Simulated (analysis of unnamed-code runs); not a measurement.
# Formation energy of H_i in SrAl₂S₄

An H interstitial, placed at a bond centre next to S (H_i) in SrAl₂S₄ (Cccm), in a supercell of 56 atoms. The total energies were computed with PBEsol in Quantum ESPRESSO. Formation energies are given with chemical potentials of the pure elements. Each straight piece belongs to one charge state, whose charge is the slope; dots mark the transition levels.

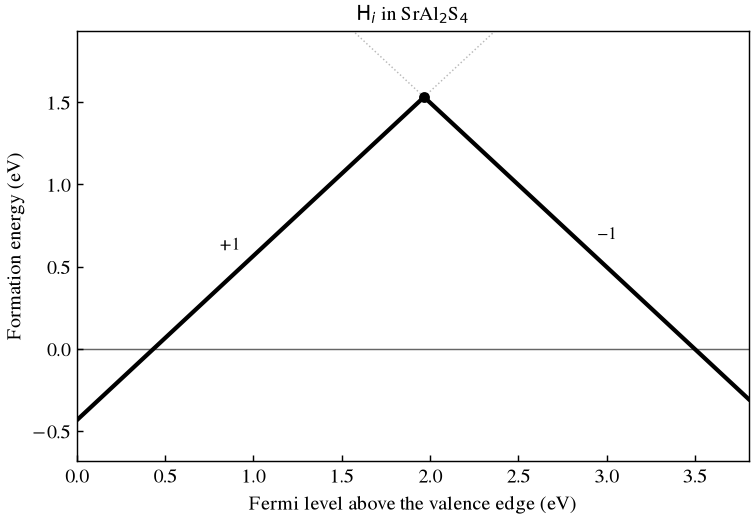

## Read from the plot

1. Which charge state is the lowest with the Fermi level 0.8 eV above the valence edge, and what does the defect cost there?
2. Where is the level ε(+1/−1)?

## Answers

1. +1, at 0.37 eV.
2. 1.97 eV above the valence edge, which is 1.84 eV below the conduction edge.

Where a line runs below zero the crystal would take up the defect until the Fermi level has moved. Charge states from +1 to −1 were run. Only this site was run; in some charge states another one may be lower. The corrections for finite cell size reach 0.22 eV. PBEsol gives a gap of 3.80 eV, probably less than the measured one, and it can misplace deep levels by an eV or more. H is taken from the pure element. If one of its compounds is more stable under these conditions, the defect costs more, by the same amount in every charge state. Whether SrAl₂S₄ takes this structure at room conditions isn't tested here.

Wall times in the study that this comes from, which may hold more runs than are used here (Sr8Al16HS32, 57 atoms), on shared hosts:

| program | run | level | charge | k-mesh | cutoff | hardware | wall time |
| --- | --- | --- | --- | --- | --- | --- | --- |
| unnamed code | relaxation of atoms | PBEsol, spin-polarised | 0 | 1×1×1 | 420 eV | 2 threads of Arm Neoverse V1 | 9.9 min |
| unnamed code | relaxation of atoms | PBEsol | -1 | 1×1×1 | 420 eV | 2 threads of Arm Neoverse V1 | 12 min |
| unnamed code | relaxation of atoms | PBEsol | +1 | 1×1×1 | 420 eV | 2 threads of Arm Neoverse V1 | 7 min |
